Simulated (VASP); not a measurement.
**Band-edge properties of BeSe**

Wanted: where the band edges of BeSe lie, how heavy the carriers are and how strain moves the gap. The start is a cell from a database of measured crystal structures.

Main program and level: VASP 6.6.1; LDA; plane waves and PAW (Be, Se), in the first sound run; inputs show where later runs differ.

The database entry behind the starting cell differs from later determinations by our own check (about 1.3 % short), so it need not match the best structure at ambient conditions.

## Step 1: The structure

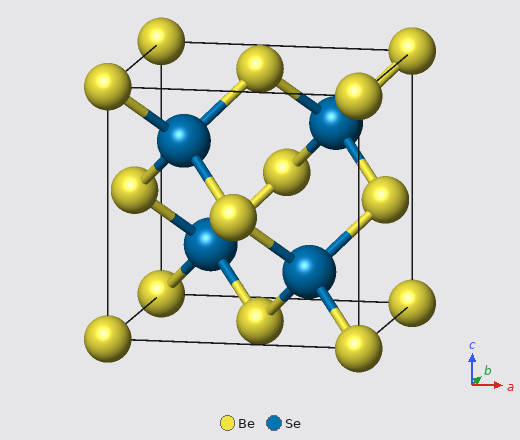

The starting structure, seen slightly off an axis (beryllium yellow, selenium blue). This picture shows the conventional cell, with its axes. Bonds to atoms that aren't drawn are left out. Some periodic images of atoms are drawn too.

As a file:

```cif
data_structure
_symmetry_space_group_name_H-M 'F-43m'
_symmetry_Int_Tables_number 216
_cell_length_a 5.0700
_cell_length_b 5.0700
_cell_length_c 5.0700
_cell_angle_alpha 90.000
_cell_angle_beta 90.000
_cell_angle_gamma 90.000
_cell_volume 130.32
loop_
_atom_site_label
_atom_site_type_symbol
_atom_site_symmetry_multiplicity
_atom_site_Wyckoff_symbol
_atom_site_fract_x
_atom_site_fract_y
_atom_site_fract_z
_atom_site_occupancy
Be1 Be 4 a 0.00000 0.00000 0.00000 1
Se1 Se 4 d 0.25000 0.25000 0.75000 1
```

## Step 2: Relaxation of the atoms

The cell is kept as given; the atoms are relaxed first, so that no residual force shifts the band edges.

File INCAR:

```
SYSTEM = BeSe
PREC = Accurate
ENCUT = 400
EDIFF = 1E-06
NELM = 100
ISMEAR = 0
SIGMA = 0.02
LREAL = .FALSE.
ALGO = Normal
GGA = CA
NBANDS = 10
LORBIT = 11
LWAVE = .FALSE.
LCHARG = .FALSE.
KPAR = 4
IBRION = 2
NSW = 40
ISIF = 2
EDIFFG = -0.005
```

File POSCAR:

```
BeSe
1.0
    0.0000000000      2.5350000000      2.5350000000
    2.5350000000      0.0000000000      2.5350000000
    2.5350000000      2.5350000000      0.0000000000
Be Se
1 1
Direct
    0.0000000000      0.0000000000      0.0000000000
    0.2500000000      0.2500000000      0.2500000000
```

File KPOINTS:

```
Automatic mesh
0
Gamma
10 10 10
0 0 0
```

The projector-augmented-wave data sets are Be and Se (LDA family, release 64).

On the command line:

```bash
$ mpirun -np 4 vasp_std
```

The log of the run:

```text
[banner, memory and clock lines left out]
running    4 mpi-ranks, on    1 nodes
 distrk:  each k-point on    1 cores,    4 groups
 distr:  one band on    1 cores,    1 groups

 POSCAR found type information on POSCAR BeSe
 POSCAR found :  2 types and       2 ions
 LDA part: xc-table for (Slater(with rela. corr.)+CA(PZ))
 , standard interpolation
 POSCAR, INCAR and KPOINTS ok, starting setup
 FFT: planning ... GRIDC
 FFT: planning ... GRID_SOFT
 FFT: planning ... GRID
 WAVECAR not read
 entering main loop
       N       E                     dE             d eps       ncg     rms          rms(c)
DAV:   1     0.164227300111E+02    0.16423E+02   -0.32709E+03   956   0.556E+02
DAV:   2    -0.942494881030E+01   -0.25848E+02   -0.24978E+02  1322   0.976E+01
DAV:   3    -0.102170335468E+02   -0.79208E+00   -0.79147E+00  1092   0.190E+01
DAV:   4    -0.102197801293E+02   -0.27466E-02   -0.27464E-02  1204   0.131E+00
DAV:   5    -0.102197876794E+02   -0.75501E-05   -0.75500E-05  1100   0.603E-02    0.374E+00
DAV:   6    -0.100712057437E+02    0.14858E+00   -0.83174E-02  1066   0.143E+00    0.225E+00
DAV:   7    -0.100084516308E+02    0.62754E-01   -0.13522E-01  1092   0.184E+00    0.259E-01
DAV:   8    -0.100085909226E+02   -0.13929E-03   -0.27855E-03  1062   0.350E-01    0.191E-02
DAV:   9    -0.100085914526E+02   -0.52999E-06   -0.22037E-05  1178   0.337E-02    0.188E-02
DAV:  10    -0.100085925668E+02   -0.11142E-05   -0.32376E-06  1086   0.903E-03    0.273E-03
DAV:  11    -0.100085926387E+02   -0.71970E-07   -0.63046E-07   636   0.376E-03
   1 F= -.10008593E+02 E0= -.10008593E+02  d E =-.100086E+02
 curvature:   0.00 expect dE= 0.000E+00 dE for cont linesearch  0.000E+00
 trial: gam= 0.00000 g(F)=  0.245E-47 g(S)=  0.000E+00 ort = 0.000E+00 (trialstep = 0.100E+01)
 search vector abs. value=  0.100E-09
 reached required accuracy - stopping structural energy minimisation
```

Run time: 2.4 s. Hardware: 4 MPI ranks of Intel Xeon 6975P-C (Granite Rapids), shared host; peak memory 0.48 GiB.

The logs omit lines about the potential files and the build; timing stands in the text.

Parts of OUTCAR (step 2):

```text
ion  position               nearest neighbor table
   1  0.000  0.000  0.000-   2 2.20   2 2.20   2 2.20   2 2.20
   2  0.250  0.250  0.250-   1 2.20   1 2.20   1 2.20   1 2.20

  LATTYP: Found a face centered cubic cell.
 ALAT       =     5.0700000000

 Subroutine GETGRP returns: Found 24 space group operations
 (whereof 24 operations were pure point group operations)

The static configuration has the point symmetry T_d .

 Found     47 irreducible k-points:

   k-points           NKPTS =     47   k-points in BZ     NKDIM =     47   number of bands    NBANDS=     10

   dimension x,y,z NGX =    24 NGY =   24 NGZ =   24
   dimension x,y,z NGXF=    48 NGYF=   48 NGZF=   48

   ENCUT  =  400.0 eV  29.40 Ry    5.42 a.u.   5.85  5.85  5.85*2*pi/ulx,y,z

   NELECT =       8.0000    total number of electrons

 k-points in reciprocal lattice and weights: Automatic mesh
   0.00000000  0.00000000  0.00000000       0.001
   0.10000000  0.00000000  0.00000000       0.008
   0.20000000  0.00000000  0.00000000       0.008
   0.30000000  0.00000000  0.00000000       0.008
   0.40000000  0.00000000  0.00000000       0.008
   0.50000000  0.00000000  0.00000000       0.004
   0.10000000  0.10000000  0.00000000       0.006
   0.20000000  0.10000000  0.00000000       0.024
   0.30000000  0.10000000  0.00000000       0.024
[...]
-0.30000000  0.40000000  0.20000000       0.024
  -0.30000000  0.50000000  0.20000000       0.012

 average (electrostatic) potential at core
       1 -32.6881       2 -59.7998

 E-fermi :   3.8848

 k-point     1 :       0.0000    0.0000    0.0000
  band No.  band energies     occupation
      1     -10.3548      2.00000
      2       3.7469      2.00000
      3       3.7469      2.00000
      4       3.7469      2.00000
      5       8.2639      0.00000
      6       8.6794      0.00000
      7       8.6794      0.00000
      8       8.6794      0.00000
      9      15.8394      0.00000
    ...

 k-point     2 :       0.1000    0.0000    0.0000
  band No.  band energies     occupation
      1     -10.2496      2.00000
      2       2.7825      2.00000
      3       3.5940      2.00000
      4       3.5940      2.00000
      5       8.3409      0.00000
      6       8.9292      0.00000
      7       8.9292      0.00000
      8       9.5920      0.00000
      9      15.6221      0.00000
    ...

 k-point     3 :       0.2000    0.0000    0.0000
  band No.  band energies     occupation
      1      -9.9506      2.00000
      2       1.0331      2.00000
      3       3.2541      2.00000
      4       3.2541      2.00000
      5       8.2999      0.00000
      6       9.4277      0.00000
      7       9.4277      0.00000
      8      11.3993      0.00000
      9      14.9996      0.00000
    ...

  Total        0.1745689      0.1745689      0.1745689      0.0000000      0.0000000     -0.0000000
  in kB        8.5844741      8.5844741      8.5844741      0.0000000      0.0000000     -0.0000000
  external PRESSURE =       8.5844741 kB  Pullay stress =       0.0000000 kB

  energy-cutoff  :      400.00
  volume of cell :       32.58
      direct lattice vectors                 reciprocal lattice vectors
     0.000000000  2.535000000  2.535000000    -0.197238659  0.197238659  0.197238659
     2.535000000  0.000000000  2.535000000     0.197238659 -0.197238659  0.197238659
     2.535000000  2.535000000  0.000000000     0.197238659  0.197238659 -0.197238659

 POSITION                                       TOTAL-FORCE (eV/Angst)
 -----------------------------------------------------------------------------------
      0.00000      0.00000      0.00000        -0.000000     -0.000000      0.000000
      1.26750      1.26750      1.26750         0.000000      0.000000     -0.000000
 -----------------------------------------------------------------------------------
    total drift:                               -0.000000     -0.000000     -0.000000

  FREE ENERGIE OF THE ION-ELECTRON SYSTEM (eV)
  ---------------------------------------------------
  free  energy   TOTEN  =       -10.0085926387 eV

  energy  without entropy=      -10.0085926387  energy(sigma->0) =      -10.00859264

 reached required accuracy - stopping structural energy minimisation

 total charge
# of ion       s       p       d       tot
------------------------------------------
    1        0.386   0.650   0.000   1.037
    2        1.428   2.548   0.035   4.010
--------------------------------------------------
tot          1.814   3.198   0.035   5.047

[... 3 further parts left out ...]
```

The gap is read on the k-mesh alone, so it is an upper bound where the band edges lie off the mesh. The run keeps the 24 symmetry operations of its start, so it cannot find a distortion of lower symmetry.

The forces vanish from the start, and no atom moves.

This step gave:

| Item | Value |
| --- | --- |
| electronic steps | 11 |
| electrons | 8 |
| bands | 10 |
| irreducible k points | 47 |
| symmetry operations | 24 |
| free energy (TOTEN) | -10.01 eV |
| Fermi energy | 3.885 eV |
| pressure | 0.8584 GPa |
| metallic | no |
| valence top at k | 0, 0, 0 |
| conduction bottom at k | 0.5, 0.5, 0 |
| least direct gap at k | 0, 0, 0 |
| gap on the k-mesh | 2.376 eV |
| least direct gap on the k-mesh | 4.517 eV |

## Step 3: Bands on a dense mesh

A dense even mesh and a path are solved together, since either alone can miss a band edge.

Edit INCAR of step 2 so:

```diff
@@ -10,3 +10,3 @@
 GGA = CA
-NBANDS = 10
+NBANDS = 16
 LORBIT = 11
@@ -15,5 +15,2 @@
 KPAR = 4
-IBRION = 2
-NSW = 40
 ISIF = 2
-EDIFFG = -0.005
```

POSCAR is that of step 2.

File KPOINTS:

```
Automatic mesh
0
Gamma
14 14 14
0 0 0
```

File KPOINTS_OPT:

```
Line mode
24
Line-mode
Reciprocal
  0.00000000   0.00000000   0.00000000 GAMMA
  0.50000000   0.00000000   0.50000000 X

  0.50000000   0.00000000   0.50000000 X
  0.50000000   0.25000000   0.75000000 W

  0.50000000   0.25000000   0.75000000 W
  0.37500000   0.37500000   0.75000000 K

  0.37500000   0.37500000   0.75000000 K
  0.00000000   0.00000000   0.00000000 GAMMA

  0.00000000   0.00000000   0.00000000 GAMMA
  0.50000000   0.50000000   0.50000000 L

  0.50000000   0.50000000   0.50000000 L
  0.62500000   0.25000000   0.62500000 U

  0.62500000   0.25000000   0.62500000 U
  0.50000000   0.25000000   0.75000000 W

  0.50000000   0.25000000   0.75000000 W
  0.50000000   0.50000000   0.50000000 L

  0.50000000   0.50000000   0.50000000 L
  0.37500000   0.37500000   0.75000000 K

  0.62500000   0.25000000   0.62500000 U
  0.50000000   0.00000000   0.50000000 X
```

On the command line:

```bash
$ mpirun -np 4 vasp_std
```

The log of the run:

```text
[... set-up lines as in an earlier step ...]
 entering main loop
       N       E                     dE             d eps       ncg     rms          rms(c)
DAV:   1     0.158821552052E+02    0.15882E+02   -0.30888E+03  3336   0.348E+02
DAV:   2    -0.934427031404E+01   -0.25226E+02   -0.24277E+02  4424   0.790E+01
DAV:   3    -0.102174535239E+02   -0.87318E+00   -0.87237E+00  4088   0.138E+01
DAV:   4    -0.102198145523E+02   -0.23610E-02   -0.23610E-02  4408   0.820E-01
DAV:   5    -0.102198210028E+02   -0.64505E-05   -0.64505E-05  4048   0.416E-02    0.374E+00
DAV:   6    -0.100711918149E+02    0.14863E+00   -0.61028E-02  4048   0.893E-01    0.225E+00
DAV:   7    -0.100084159361E+02    0.62776E-01   -0.10291E-01  4304   0.118E+00    0.249E-01
DAV:   8    -0.100086374816E+02   -0.22155E-03   -0.34786E-03  3712   0.264E-01    0.256E-02
DAV:   9    -0.100086380284E+02   -0.54685E-06   -0.20065E-05  4696   0.238E-02    0.206E-02
DAV:  10    -0.100086385650E+02   -0.53655E-06   -0.44876E-06  3816   0.766E-03
   1 F= -.10008639E+02 E0= -.10008639E+02  d E =-.812897E-30
 Start KPOINTS_OPT (optional k-point list driver)
k-point batch [1-104\240]
       N       E                     dE             ncg
DAV:   1     0.139319023934E+04   -0.20354E+05     3328
DAV:   2    -0.118247439533E+04   -0.25757E+04     4440
DAV:   3    -0.127254753469E+04   -0.90073E+02     4144
DAV:   4    -0.127277111097E+04   -0.22358E+00     4368
DAV:   5    -0.127277165037E+04   -0.53940E-03     4112
DAV:   6    -0.127277165259E+04   -0.22142E-05     3760
DAV:   7    -0.127277165267E+04   -0.86377E-07     3344
[...]
k-point batch [209-240\240]
       N       E                     dE             ncg
DAV:   1     0.197838447295E+05   -0.87518E+04     1032
DAV:   2     0.189957597448E+05   -0.78808E+03     1344
DAV:   3     0.189718948174E+05   -0.23865E+02     1392
DAV:   4     0.189718286241E+05   -0.66193E-01     1208
DAV:   5     0.189718284301E+05   -0.19407E-03     1424
DAV:   6     0.189718284291E+05   -0.96450E-06     1160
```

Wall time 9 s (4 MPI ranks); peak memory 0.64 GiB.

Parts of OUTCAR (step 3):

```text
The static configuration has the point symmetry T_d .

 Found    104 irreducible k-points:

   k-points           NKPTS =    104   k-points in BZ     NKDIM =    104   number of bands    NBANDS=     16

   NELECT =       8.0000    total number of electrons

 E-fermi :   3.8997

 k-point     1 :       0.0000    0.0000    0.0000
  band No.  band energies     occupation
      1     -10.3543      2.00000
      2       3.7474      2.00000
      3       3.7474      2.00000
      4       3.7474      2.00000
      5       8.2639      0.00000
      6       8.6794      0.00000
      7       8.6794      0.00000
      8       8.6794      0.00000
      9      15.8388      0.00000
    ...

 k-point     2 :       0.0714    0.0000    0.0000
  band No.  band energies     occupation
      1     -10.3003      2.00000
      2       3.2078      2.00000
      3       3.6661      2.00000
      4       3.6661      2.00000
      5       8.3350      0.00000
      6       8.8129      0.00000
      7       8.8129      0.00000
      8       9.1620      0.00000
      9      15.8860      0.00000
    ...

  Total        0.1676706      0.1676706      0.1676706     -0.0000000      0.0000000     -0.0000000
  in kB        8.2452483      8.2452483      8.2452483     -0.0000000      0.0000000     -0.0000000
  external PRESSURE =       8.2452483 kB  Pullay stress =       0.0000000 kB

 POSITION                                       TOTAL-FORCE (eV/Angst)
 -----------------------------------------------------------------------------------
      0.00000      0.00000      0.00000         0.000000     -0.000000      0.000000
      1.26750      1.26750      1.26750        -0.000000      0.000000     -0.000000
 -----------------------------------------------------------------------------------
    total drift:                               -0.000000     -0.000000     -0.000000

  FREE ENERGIE OF THE ION-ELECTRON SYSTEM (eV)
  ---------------------------------------------------
  free  energy   TOTEN  =       -10.0086385650 eV

  energy  without entropy=      -10.0086385650  energy(sigma->0) =      -10.00863856

 total charge
# of ion       s       p       d       tot
------------------------------------------
    1        0.386   0.650   0.000   1.037
    2        1.428   2.547   0.035   4.010
--------------------------------------------------
tot          1.814   3.198   0.035   5.047

[... 6 parts as in an earlier step ...]

[... 6 further parts left out ...]
```

Numbers from this step:

| Quantity | Value |
| --- | --- |
| electronic steps | 10 |
| bands | 16 |
| irreducible k points | 104 |
| Fermi energy | 3.900 eV |
| pressure | 0.8245 GPa |
| least gap on mesh and path | 2.375 eV |
| least direct gap on mesh and path | 4.516 eV |

The electronic bands at the labelled points (eV, zero at the valence-band top; v1 is the highest filled band, c1 the lowest empty one):

```
    point     v3     v2     v1    c1    c2     c3     c4
        Γ   0.00   0.00   0.00  4.52  4.93   4.93   4.93
        X  -5.30  -2.83  -2.83  2.38  4.12  11.92  11.92
        W  -4.55  -4.08  -3.54  6.06  7.15   7.25   8.26
        K  -4.84  -4.31  -2.37  3.59  6.81   9.82  10.22
        Γ   0.00   0.00   0.00  4.52  4.93   4.93   4.93
        L  -6.01  -1.15  -1.15  4.41  5.90   5.90   9.89
        U  -4.84  -4.31  -2.37  3.59  6.81   9.82  10.22
        W  -4.55  -4.08  -3.54  6.06  7.15   7.25   8.26
        L  -6.01  -1.15  -1.15  4.41  5.90   5.90   9.89
        K  -4.84  -4.31  -2.37  3.59  6.81   9.82  10.22
jump to U  -4.84  -4.31  -2.37  3.59  6.81   9.82  10.22
        X  -5.30  -2.83  -2.83  2.38  4.12  11.92  11.92
```

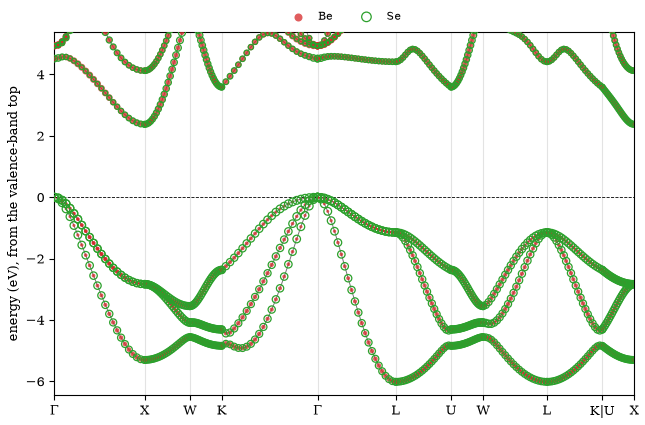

Electronic bands along the path; dots are coloured as in the legend, and their area grows with the weight.

On this path the gap is indirect, 2.38 eV, with the valence top at Γ and the conduction bottom at X. The least direct gap is 4.52 eV.

(Continued in part 2 of 7.)

[Lines on the potential files, build, host, timing and source positions are cut from VASP's logs without a mark.]

[Logs are printed without paths, hosts, clocks, repeated set-up lines and the standing remarks that a program may print on its own settings, such as how far it seeks lower states.]

[Hosts, paths, dates, database ids (printed as entryN), source tags and the programs' standing remarks are cut or masked in the printed files.]

[In band tables of VASP the shares of atoms and orbitals are scaled to a sum of 1 inside the atoms' spheres.]
